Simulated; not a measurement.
Run report: Mg12CuO12, molecular dynamics (part 1 of 6)

Mg12CuO12 (slab, 25 atoms in the cell), computed with DFT PBEsol, scalar-relativistic, plane waves, PAW, PAW set soft_1, spin-polarised.

The structure derives from an entry of the Crystallography Open Database. The input holds or restrains some coordinates. It belongs to a series of runs on one base structure; here: dynamics from the start. Figures and captions count atoms from 1; the log counts them from 0 in places.

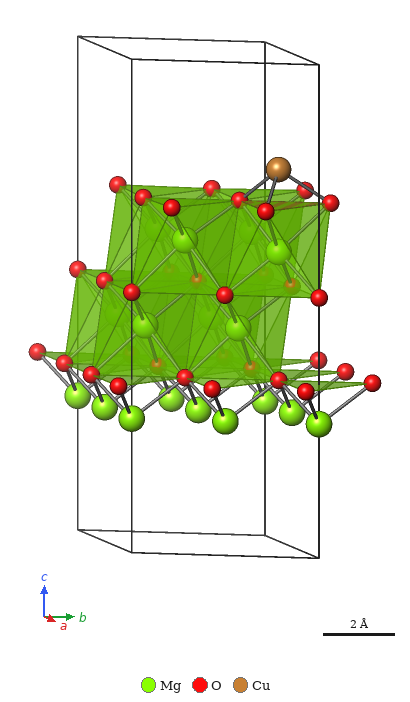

Figure 1. The structure as given in the input (polyhedral view of the cell of the calculation, with the vacuum cut short, seen slightly off an axis; polyhedra are completed across the faces of the cell). An atom can appear more than once, as a periodic image.

Input
```yaml
crystal:
  lattice:
    - [5.499877, 0.0, 0.0]
    - [2.749938, 4.763033, 0.0]
    - [0.0, 0.0, 17.613288]
  atoms:
    - { symbol: Mg, position: [0.0, 0.0, 0.0567753] }
    - { symbol: O, position: [0.3333333, 0.8333333, 0.1205146] }
    - { symbol: Mg, position: [0.0, 0.5, 0.0567753] }
    - { symbol: O, position: [0.3333333, 0.3333333, 0.1205146] }
    - { symbol: Mg, position: [0.5, 0.0, 0.0567753] }
    - { symbol: O, position: [0.8333333, 0.8333333, 0.1205146] }
    - { symbol: Mg, position: [0.5, 0.5, 0.0567753] }
    - { symbol: O, position: [0.8333333, 0.3333333, 0.1205146] }
    - { symbol: Mg, position: [0.665094, 0.66509662, 0.19805048] }
    - { symbol: O, position: [0.00074086, 0.49760594, 0.26283455] }
    - { symbol: Mg, position: [0.66509444, 0.16912148, 0.19804625] }
    - { symbol: O, position: [0.00070529, 0.00068898, 0.26285935] }
    - { symbol: Mg, position: [0.16913989, 0.66508848, 0.19804592] }
    - { symbol: O, position: [0.49967405, 0.49966069, 0.26662783] }
    - { symbol: Mg, position: [0.16645026, 0.16642592, 0.19799554] }
    - { symbol: O, position: [0.49760713, 0.00072508, 0.26284531] }
    - { symbol: Mg, position: [0.33213781, 0.33204424, 0.34487933] }
    - { symbol: O, position: [0.67095101, 0.15654092, 0.40659705], spin: 0.35 }
    - { symbol: Mg, position: [0.33195298, 0.8343847, 0.34484317] }
    - { symbol: O, position: [0.67062062, 0.67053729, 0.40649982], spin: 0.35 }
    - { symbol: Mg, position: [0.83446632, 0.33189348, 0.34483358] }
    - { symbol: O, position: [0.1661847, 0.16610075, 0.40861071], spin: 0.55 }
    - { symbol: Mg, position: [0.83284772, 0.83277622, 0.33007927] }
    - { symbol: O, position: [0.15672274, 0.67077281, 0.40661182], spin: 0.35 }
    - { symbol: Cu, position: [0.8324887, 0.83230029, 0.46457207], spin: 0.61 }
magnetization:
  spin_polarized: true
basis:
  ecutwfc: 420.0
kpoints:
  mp_grid: { grid: [2, 2, 1] }
hamiltonian:
  xc: pbesol
  pseudopotentials: { kind: paw, paw: { folder: soft_1 } }
scf:
  occupations: { method: fermi_dirac, width: 0.05 }
  lower_state_search: "off"
md:
  timestep: 1.5
  n_steps: 210
  ensemble: nvt_langevin
  temperature: 700.0
  initial_velocities: maxwell_boltzmann
  seed: 69493
  friction: 0.05
  constraints: [{ sites: [0, 1, 2, 3, 4, 5, 6, 7] }]
```

Machine: 4 threads of Arm Neoverse V2, 24 GiB of memory available, shared host.

Launched with:
```bash
dft run input.yaml --threads 4 --pin off --max-ram 10240MiB --backend cpu --events-out ev --progress --plain --runs-dir out
```

The program's output
```
Warning: md: disabling space-group detection — thermal motion breaks the input geometry's symmetry, so no spatial operation reduces the k-mesh or symmetrises the density; time reversal is kept, so that k and −k are solved as one point where they differ and the mesh holds both, and exact exchange and, on two spinor components, a DFT+U term hold to it where the run has them: on two components no moment then forms, and a state that bears one, which a typed moment (crystal.atoms[].spin; refused beside efield: under a hybrid functional) reaches, can lie lower, under hf by electronvolts; crystal.symmetry.detect: false (a key that needs symmetry detection or time reversal refuses this as the deck is read) with time_reversal: false beside it drops time reversal too
Warning: [file] the record states the generating functional pbe (its physics header spells it `PBE`), which answers neither for hamiltonian.xc's functional nor for the pbesol family's — results may be inconsistent (PPs are generated against a specific XC)
Warning: [file] the record states the generating functional pbe (its physics header spells it `PBE`), which answers neither for hamiltonian.xc's functional nor for the pbesol family's — results may be inconsistent (PPs are generated against a specific XC)
Warning: [file] the record states the generating functional pbe (its physics header spells it `PBE`), which answers neither for hamiltonian.xc's functional nor for the pbesol family's — results may be inconsistent (PPs are generated against a specific XC)
Engine: dft, aarch64-unknown-linux-gnu
Pseudopotentials: kind: paw
Pseudopotential: Mg, paw, valence charge 10, recommended cutoff 420 eV (normal), [file]
Pseudopotential: O, paw, valence charge 6, recommended cutoff 420 eV (normal), [file]
Pseudopotential: Cu, paw, valence charge 19, recommended cutoff 420 eV (normal), [file]
Functional definition: PBEsol
  exchange = pbesol_x
  correlation = pbesol_c
Crystal: 25 atoms, lattice volume = 461.399 Å³
Basis set: ecut = 420 eV, 9029 PW (Γ), exchange–correlation on 80×80×240 points (8 copies of the dense FFT grid, shifted against one another)
Bands: 132, of which v1, the nominal top of the filled ones, is band 106 counted from 1 (105 counted from 0)
Symmetry: 1 space group operations
k-points: 4
Non-local potential: Mg, projectors of the file, l = 0: 3, l = 1: 2, l = 2: 1
Non-local potential: O, projectors of the file, l = 0: 2, l = 1: 2, l = 2: 1
Non-local potential: Cu, projectors of the file, l = 0: 3, l = 1: 2, l = 2: 3, l = 3: 1
PAW form: soft (Blöchl's): semilocal exchange-correlation on the pseudo side does not see the compensation charge
PAW frozen core: Mg, regenerated for the run's functional, and the local potential with it (the file was generated under x = pbe(κ = 0.804, μ = 0.2195149727645171), c = pbe(β = 0.06672455060314922))
PAW frozen core: O, regenerated for the run's functional, and the local potential with it (the file was generated under x = pbe(κ = 0.804, μ = 0.2195149727645171), c = pbe(β = 0.06672455060314922))
PAW frozen core: Cu, regenerated for the run's functional, and the local potential with it (the file was generated under x = pbe(κ = 0.804, μ = 0.2195149727645171), c = pbe(β = 0.06672455060314922))
PAW one-centre angular grid: Mg, 110 points (default); XC on 64 Gauss nodes
PAW one-centre angular grid: O, 110 points (default); XC on 64 Gauss nodes
PAW one-centre angular grid: Cu, 590 points (default); XC on 64 Gauss nodes
Initial density: superposition of atomic densities (neutral atoms: chi_scale 0, normalization atom)
Starting moments: Σ|m| = 2.21 μB on 5 of 25 sites
Initial wavefunctions: pseudopotential atomic-orbital guess
Functional: x = pbesol(κ = 0.804, μ = 0.12345679012345678), c = pbesol(β = 0.046)
SCF iter   1: F=—  HF=-36308.392455 eV  |F-HF|=—  |Δ(HF+E_count)|=         —  Δρ=1.07e-1 (↑6.79e-2 ↓1.07e-1)  dr2=1.44e2  dr2_m=2.49e0  M=1.638 μB ∫|m|=1.814 μB  β_m=0.30  ethr=3.10e-3  ⟨swp⟩=10.0  Hψ=5307  notcnv=0  defer=50
preconditioner: auto → Resta (q_TF=auto, 2.395 Å⁻¹)  ε∞=2.6  [insulator: Δε(μ)=0.138 eV  Ē_g=12.562 eV  σ=0.050 eV  W_gap=0.51  n_scr=108 (ndim 8)  ℏωp=15.7 eV  f_vac=0.451  D(μ)=7.91/eV (n_scr^D=50)  ε∞_Penn≈2.6  vacuum switching on, ρ_ref=1.1e-2 e/Å³]
spin=Collinear: Resta preconditioning applied to the charge; magnetization (m = ρ↑ − ρ↓) channel mixes plain (no charge-response kernel on spin).
SCF iter   2: F=—  HF=-36289.968386 eV  |F-HF|=—  |Δ(HF+E_count)|=    1.84e1  Δρ=7.02e-2 (↑3.18e-2 ↓7.02e-2)  dr2=1.11e2  dr2_m=2.08e0  M=0.001 μB ∫|m|=0.266 μB  β_m=0.30  ethr=3.10e-3  ⟨swp⟩=4.0  Hψ=2824  notcnv=0  defer=134
SCF iter   3: F=—  HF=-36297.132101 eV  |F-HF|=—  |Δ(HF+E_count)|=    7.16e0  Δρ=1.05e-1 (↑7.17e-2 ↓1.05e-1)  dr2=6.73e2  dr2_m=1.68e0  M=2.305 μB ∫|m|=2.333 μB  β_m=0.30  ethr=3.10e-3  ⟨swp⟩=4.1  Hψ=2381  notcnv=0  defer=150
SCF iter   4: F=—  HF=-36278.840632 eV  |F-HF|=—  |Δ(HF+E_count)|=    1.83e1  Δρ=4.44e-2 (↑1.45e-2 ↓4.44e-2)  dr2=3.09e1  dr2_m=1.41e0  M=0.855 μB ∫|m|=0.952 μB  β_m=0.30  ethr=3.10e-3  ⟨swp⟩=3.9  Hψ=1659  notcnv=0  defer=118
SCF iter   5: F=—  HF=-36278.676480 eV  |F-HF|=—  |Δ(HF+E_count)|=   1.64e-1  Δρ=3.00e-2 (↑2.60e-2 ↓3.00e-2)  dr2=1.30e1  dr2_m=1.21e-1  M=0.829 μB ∫|m|=0.941 μB  β_m=0.30  ethr=3.10e-3  ⟨swp⟩=2.8  Hψ=2131  notcnv=0  defer=156
SCF iter   6: F=—  HF=-36278.749789 eV  |F-HF|=—  |Δ(HF+E_count)|=   7.33e-2  Δρ=4.08e-2 (↑2.42e-2 ↓4.08e-2)  dr2=1.81e1  dr2_m=8.74e-1  M=0.160 μB ∫|m|=0.295 μB  β_m=0.30  ethr=3.10e-3  ⟨swp⟩=3.6  Hψ=2097  notcnv=0  defer=126
SCF iter   7: F=—  HF=-36278.522732 eV  |F-HF|=—  |Δ(HF+E_count)|=   2.27e-1  Δρ=3.03e-2 (↑1.33e-2 ↓3.03e-2)  dr2=7.85e0  dr2_m=3.23e-1  M=0.968 μB ∫|m|=1.009 μB  β_m=0.30  ethr=3.10e-3  ⟨swp⟩=2.0  Hψ=1161  notcnv=0  defer=126
SCF iter   8: F=—  HF=-36277.627043 eV  |F-HF|=—  |Δ(HF+E_count)|=   8.96e-1  Δρ=8.02e-3 (↑6.44e-3 ↓8.02e-3)  dr2=1.06e0  dr2_m=5.54e-2  M=0.720 μB ∫|m|=0.776 μB  β_m=0.30  ethr=3.10e-3  ⟨swp⟩=2.4  Hψ=1337  notcnv=0  defer=126
Mixer restart at iter 8: flushing history
spin-set hold released at iteration 8 (site moments contracting): the magnetisation degrees of freedom join the quasi-Newton model from the next iteration; the mixer history was flushed
SCF iter   9: F=—  HF=-36277.628617 eV  |F-HF|=—  |Δ(HF+E_count)|=   1.57e-3  Δρ=1.43e-2 (↑1.04e-2 ↓1.43e-2)  dr2=2.91e0  dr2_m=1.21e-1  M=1.415 μB ∫|m|=1.445 μB  β_m=0.16  ethr=5.01e-4  ⟨swp⟩=2.9  Hψ=1506  notcnv=0  defer=141  recentre
SCF iter  10: F=—  HF=-36277.546782 eV  |F-HF|=—  |Δ(HF+E_count)|=   8.18e-2  Δρ=7.31e-3 (↑7.31e-3 ↓5.18e-3)  dr2=8.42e-1  dr2_m=1.75e-2  M=0.765 μB ∫|m|=0.818 μB  β_m=0.17  ethr=5.01e-4  ⟨swp⟩=2.0  Hψ=1435  notcnv=0  defer=150
SCF iter  11: F=—  HF=-36277.497002 eV  |F-HF|=—  |Δ(HF+E_count)|=   4.98e-2  Δρ=4.44e-3 (↑4.12e-3 ↓4.44e-3)  dr2=9.10e-2  dr2_m=6.44e-2  M=1.347 μB ∫|m|=1.381 μB  β_m=0.26  ethr=3.99e-4  ⟨swp⟩=1.5  Hψ=1070  notcnv=0  defer=150
SCF iter  12: F=—  HF=-36277.504316 eV  |F-HF|=—  |Δ(HF+E_count)|=   7.31e-3  Δρ=5.26e-3 (↑5.26e-3 ↓4.70e-3)  dr2=1.10e-1  dr2_m=8.06e-2  M=1.547 μB ∫|m|=1.585 μB  β_m=0.32  ethr=4.31e-5  ⟨swp⟩=1.9  Hψ=1236  notcnv=0  defer=156
SCF iter  13: F=—  HF=-36277.519185 eV  |F-HF|=—  |Δ(HF+E_count)|=   1.49e-2  Δρ=4.89e-3 (↑3.82e-3 ↓4.89e-3)  dr2=7.09e-2  dr2_m=7.44e-2  M=1.604 μB ∫|m|=1.649 μB  β_m=0.11  ethr=4.31e-5  ⟨swp⟩=2.0  Hψ=1225  notcnv=0  defer=156
SCF iter  14: F=—  HF=-36277.524406 eV  |F-HF|=—  |Δ(HF+E_count)|=   5.22e-3  Δρ=4.31e-3 (↑3.64e-3 ↓4.31e-3)  dr2=4.43e-2  dr2_m=6.39e-2  M=1.677 μB ∫|m|=1.727 μB  β_m=0.04  ethr=3.36e-5  ⟨swp⟩=1.5  Hψ=1102  notcnv=0  defer=154
SCF iter  15: F=—  HF=-36277.534441 eV  |F-HF|=—  |Δ(HF+E_count)|=   1.00e-2  Δρ=4.52e-3 (↑3.37e-3 ↓4.52e-3)  dr2=4.86e-2  dr2_m=6.31e-2  M=1.784 μB ∫|m|=1.840 μB  β_m=0.10  ethr=2.10e-5  ⟨swp⟩=1.8  Hψ=1043  notcnv=0  defer=154
SCF iter  16: F=—  HF=-36277.570783 eV  |F-HF|=—  |Δ(HF+E_count)|=   3.63e-2  Δρ=4.28e-3 (↑3.92e-3 ↓4.28e-3)  dr2=8.56e-2  dr2_m=6.14e-2  M=2.230 μB ∫|m|=2.308 μB  β_m=0.34  ethr=2.10e-5  ⟨swp⟩=2.5  Hψ=1332  notcnv=0  defer=154
SCF iter  17: F=—  HF=-36277.576569 eV  |F-HF|=—  |Δ(HF+E_count)|=   5.79e-3  Δρ=2.46e-3 (↑2.34e-3 ↓2.46e-3)  dr2=1.41e-2  dr2_m=2.36e-2  M=2.314 μB ∫|m|=2.413 μB  β_m=0.43  ethr=2.10e-5  ⟨swp⟩=2.4  Hψ=1444  notcnv=0  defer=147
SCF iter  18: F=—  HF=-36277.581998 eV  |F-HF|=—  |Δ(HF+E_count)|=   5.43e-3  Δρ=6.20e-3 (↑2.30e-3 ↓6.20e-3)  dr2=1.72e-1  dr2_m=5.39e-2  M=2.475 μB ∫|m|=2.629 μB  β_m=0.50  ethr=6.66e-6  ⟨swp⟩=3.4  Hψ=2073  notcnv=0  defer=138  recentre
SCF iter  19: F=—  HF=-36277.581313 eV  |F-HF|=—  |Δ(HF+E_count)|=   6.85e-4  Δρ=1.84e-3 (↑1.84e-3 ↓1.48e-3)  dr2=4.57e-3  dr2_m=1.08e-2  M=2.412 μB ∫|m|=2.520 μB  β_m=0.55  ethr=6.66e-6  ⟨swp⟩=3.0  Hψ=2049  notcnv=0  defer=138
SCF iter  20: F=—  HF=-36277.584694 eV  |F-HF|=—  |Δ(HF+E_count)|=   3.38e-3  Δρ=1.39e-3 (↑1.31e-3 ↓1.39e-3)  dr2=1.63e-2  dr2_m=4.79e-3  M=2.485 μB ∫|m|=2.625 μB  β_m=0.55  ethr=2.16e-6  ⟨swp⟩=3.0  Hψ=1887  notcnv=0  defer=138
SCF iter  21: F=—  HF=-36277.584816 eV  |F-HF|=—  |Δ(HF+E_count)|=   1.23e-4  Δρ=8.51e-4 (↑8.51e-4 ↓7.56e-4)  dr2=3.85e-3  dr2_m=1.98e-3  M=2.476 μB ∫|m|=2.613 μB  β_m=0.65  ethr=2.16e-6  ⟨swp⟩=1.6  Hψ=1229  notcnv=0  defer=138
SCF iter  22: F=—  HF=-36277.585235 eV  |F-HF|=—  |Δ(HF+E_count)|=   4.19e-4  Δρ=4.05e-4 (↑1.16e-4 ↓4.05e-4)  dr2=6.28e-4  dr2_m=2.32e-4  M=2.466 μB ∫|m|=2.596 μB  β_m=0.58  ethr=1.82e-6  ⟨swp⟩=2.0  Hψ=1263  notcnv=0  defer=138
SCF iter  23: F=—  HF=-36277.585204 eV  |F-HF|=—  |Δ(HF+E_count)|=   3.13e-5  Δρ=3.45e-4 (↑1.78e-4 ↓3.45e-4)  dr2=7.76e-4  dr2_m=1.39e-4  M=2.464 μB ∫|m|=2.592 μB  β_m=0.73  ethr=2.97e-7  ⟨swp⟩=2.0  Hψ=1279  notcnv=0  defer=138
SCF iter  24: F=—  HF=-36277.585224 eV  |F-HF|=—  |Δ(HF+E_count)|=   2.03e-5  Δρ=3.85e-4 (↑3.00e-5 ↓3.85e-4)  dr2=6.57e-4  dr2_m=1.57e-4  M=2.466 μB ∫|m|=2.596 μB  β_m=0.52  ethr=2.97e-7  ⟨swp⟩=2.0  Hψ=1227  notcnv=0  defer=138
[...]
  greatest PAW one-centre occupation: 1.000 electrons in one spin orbital (limit 2), on the Cu atom at site 24 (counted from 0), in its partial waves of l = 0
md step     0: t =     0.00 fs  T =   700.0 K  F+E_penalty+E_count = -36277.58540309 eV  E_kin = 1.538194 eV  (29 SCF iters)
Initial density: handed on by an earlier stage of this run
Starting moments: Σ|m| = 2.21 μB on 5 of 25 sites; this step starts from the density that it was given
Initial wavefunctions: those handed on with the density
preconditioner: auto → Resta (q_TF=auto, 2.395 Å⁻¹)  ε∞=2.7  [insulator: Δε(μ)=0.179 eV  Ē_g=13.592 eV  σ=0.050 eV  W_gap=0.71  n_scr=108 (ndim 8)  ℏωp=17.9 eV  f_vac=0.457  D(μ)=4.60/eV (n_scr^D=12)  ε∞_Penn≈2.7  vacuum switching on, ρ_ref=1.3e-2 e/Å³]
spin=Collinear: Resta preconditioning applied to the charge; magnetization (m = ρ↑ − ρ↓) channel mixes plain (no charge-response kernel on spin).
preconditioner: auto → LDOS  [metal: Δε(μ)=0.104 eV  Ē_g=13.584 eV  σ=0.050 eV  W_gap=0.47  n_scr=108 (ndim 8)  ℏωp=17.9 eV  f_vac=0.457  D(μ)=7.11/eV (n_scr^D=38)]
spin=Collinear: LDOS preconditioning applied to the charge; magnetization (m = ρ↑ − ρ↓) channel mixes plain (no charge-response kernel on spin).
md step     1: t =     1.50 fs  T =   660.0 K  F+E_penalty+E_count = -36277.56189586 eV  E_kin = 1.450312 eV  (12 SCF iters)
[... from here on the SCF iterations and repeated set-up lines of each step are left out, up to the last step ...]
md step     2: t =     3.00 fs  T =   569.2 K  F+E_penalty+E_count = -36277.50200407 eV  E_kin = 1.250844 eV  (12 SCF iters)
md step     3: t =     4.50 fs  T =   608.3 K  F+E_penalty+E_count = -36277.41531658 eV  E_kin = 1.336654 eV  (11 SCF iters)
md step     4: t =     6.00 fs  T =   584.7 K  F+E_penalty+E_count = -36277.30644520 eV  E_kin = 1.284908 eV  (13 SCF iters)
md step     5: t =     7.50 fs  T =   558.0 K  F+E_penalty+E_count = -36277.17804572 eV  E_kin = 1.226137 eV  (16 SCF iters)
md step     6: t =     9.00 fs  T =   438.9 K  F+E_penalty+E_count = -36277.04657235 eV  E_kin = 0.964435 eV  (13 SCF iters)
md step     7: t =    10.50 fs  T =   377.5 K  F+E_penalty+E_count = -36276.92717342 eV  E_kin = 0.829562 eV  (11 SCF iters)
md step     8: t =    12.00 fs  T =   422.1 K  F+E_penalty+E_count = -36276.83286644 eV  E_kin = 0.927633 eV  (9 SCF iters)
md step     9: t =    13.50 fs  T =   372.0 K  F+E_penalty+E_count = -36276.77572768 eV  E_kin = 0.817428 eV  (11 SCF iters)
md step    10: t =    15.00 fs  T =   520.7 K  F+E_penalty+E_count = -36276.74679369 eV  E_kin = 1.144148 eV  (10 SCF iters)
md step    11: t =    16.50 fs  T =   453.0 K  F+E_penalty+E_count = -36276.74216499 eV  E_kin = 0.995540 eV  (10 SCF iters)
md step    12: t =    18.00 fs  T =   432.4 K  F+E_penalty+E_count = -36276.74716602 eV  E_kin = 0.950189 eV  (9 SCF iters)
md step    13: t =    19.50 fs  T =   450.9 K  F+E_penalty+E_count = -36276.74285776 eV  E_kin = 0.990837 eV  (11 SCF iters)
md step    14: t =    21.00 fs  T =   512.1 K  F+E_penalty+E_count = -36276.73795204 eV  E_kin = 1.125281 eV  (11 SCF iters)
md step    15: t =    22.50 fs  T =   465.8 K  F+E_penalty+E_count = -36276.75603977 eV  E_kin = 1.023505 eV  (11 SCF iters)
md step    16: t =    24.00 fs  T =   566.5 K  F+E_penalty+E_count = -36276.78224537 eV  E_kin = 1.244947 eV  (11 SCF iters)
md step    17: t =    25.50 fs  T =   563.3 K  F+E_penalty+E_count = -36276.78248718 eV  E_kin = 1.237804 eV  (11 SCF iters)
md step    18: t =    27.00 fs  T =   575.0 K  F+E_penalty+E_count = -36276.75930551 eV  E_kin = 1.263498 eV  (11 SCF iters)
md step    19: t =    28.50 fs  T =   525.1 K  F+E_penalty+E_count = -36276.71239804 eV  E_kin = 1.153924 eV  (11 SCF iters)
md step    20: t =    30.00 fs  T =   531.4 K  F+E_penalty+E_count = -36276.63449014 eV  E_kin = 1.167679 eV  (10 SCF iters)
md step    21: t =    31.50 fs  T =   545.9 K  F+E_penalty+E_count = -36276.54021387 eV  E_kin = 1.199625 eV  (10 SCF iters)
md step    22: t =    33.00 fs  T =   589.2 K  F+E_penalty+E_count = -36276.44631918 eV  E_kin = 1.294706 eV  (11 SCF iters)
md step    23: t =    34.50 fs  T =   499.5 K  F+E_penalty+E_count = -36276.35706470 eV  E_kin = 1.097604 eV  (11 SCF iters)
md step    24: t =    36.00 fs  T =   438.8 K  F+E_penalty+E_count = -36276.30660391 eV  E_kin = 0.964197 eV  (9 SCF iters)
md step    25: t =    37.50 fs  T =   411.3 K  F+E_penalty+E_count = -36276.30033371 eV  E_kin = 0.903701 eV  (10 SCF iters)
md step    26: t =    39.00 fs  T =   480.3 K  F+E_penalty+E_count = -36276.31898676 eV  E_kin = 1.055325 eV  (16 SCF iters)
md step    27: t =    40.50 fs  T =   476.6 K  F+E_penalty+E_count = -36276.36955085 eV  E_kin = 1.047281 eV  (15 SCF iters)
md step    28: t =    42.00 fs  T =   538.6 K  F+E_penalty+E_count = -36276.43911986 eV  E_kin = 1.183451 eV  (14 SCF iters)
md step    29: t =    43.50 fs  T =   683.8 K  F+E_penalty+E_count = -36276.49844808 eV  E_kin = 1.502496 eV  (14 SCF iters)
md step    30: t =    45.00 fs  T =   772.8 K  F+E_penalty+E_count = -36276.53489525 eV  E_kin = 1.698148 eV  (14 SCF iters)
md step    31: t =    46.50 fs  T =   706.7 K  F+E_penalty+E_count = -36276.55334866 eV  E_kin = 1.552868 eV  (13 SCF iters)
md step    32: t =    48.00 fs  T =   911.1 K  F+E_penalty+E_count = -36276.55393860 eV  E_kin = 2.001989 eV  (14 SCF iters)
md step    33: t =    49.50 fs  T =   831.3 K  F+E_penalty+E_count = -36276.52720977 eV  E_kin = 1.826749 eV  (17 SCF iters)
md step    34: t =    51.00 fs  T =   846.6 K  F+E_penalty+E_count = -36276.48923871 eV  E_kin = 1.860342 eV  (20 SCF iters)
md step    35: t =    52.50 fs  T =   850.2 K  F+E_penalty+E_count = -36276.41269637 eV  E_kin = 1.868193 eV  (19 SCF iters)
md step    36: t =    54.00 fs  T =   819.9 K  F+E_penalty+E_count = -36276.27641236 eV  E_kin = 1.801673 eV  (18 SCF iters)
md step    37: t =    55.50 fs  T =   694.0 K  F+E_penalty+E_count = -36276.12242552 eV  E_kin = 1.525073 eV  (18 SCF iters)
md step    38: t =    57.00 fs  T =   577.6 K  F+E_penalty+E_count = -36276.00075567 eV  E_kin = 1.269294 eV  (17 SCF iters)
md step    39: t =    58.50 fs  T =   569.6 K  F+E_penalty+E_count = -36275.91837004 eV  E_kin = 1.251730 eV  (17 SCF iters)
md step    40: t =    60.00 fs  T =   662.1 K  F+E_penalty+E_count = -36275.86610746 eV  E_kin = 1.454849 eV  (17 SCF iters)
```
